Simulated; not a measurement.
# ε₂ of La₂O₃: PBE, LDA and r²SCAN compared

La₂O₃ in the trigonal space group P3̄m1; a = 3.931 Å and c = 6.112 Å. The same cell was run with PBE, LDA and r²SCAN on 6 × 6 × 4 k-points, for independent particles. The plot shows ε₂ for a field along the optic axis.

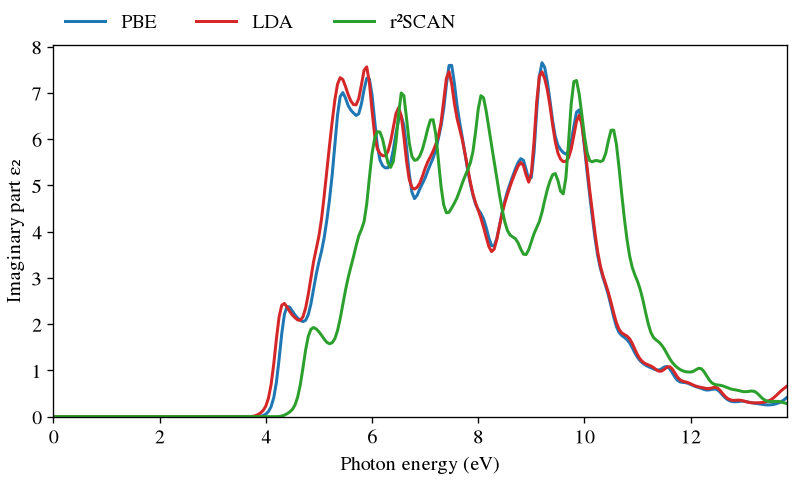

| functional | smallest vertical gap (eV) | ε∞, field along the optic axis |
| --- | --- | --- |
| PBE | 3.97 | 4.91 |
| LDA | 3.82 | 5.03 |
| r²SCAN | 4.34 | 4.46 |

r²SCAN opens the widest vertical gap, 4.34 eV, 0.52 eV more than LDA, and has the lowest ε∞. Small bumps can be left over from the k-mesh. The attraction between electron and hole is left out; it would move strength to lower energies. Local fields are left out. All of these functionals as a rule give too small a gap.

Values given without a source come from calculations.

Wall times of the underlying runs (SCF and optical response, La2O3, 5 atoms, k-mesh 7×7×4, dense mesh 6×6×4), all on 4 threads of Arm Neoverse V1, shared host:

| level | cutoff | wall time |
| --- | --- | --- |
| PBE | 420 eV | 34 s |
| LDA | 420 eV | 33 s |
| r2SCAN | 500 eV | 51 s |
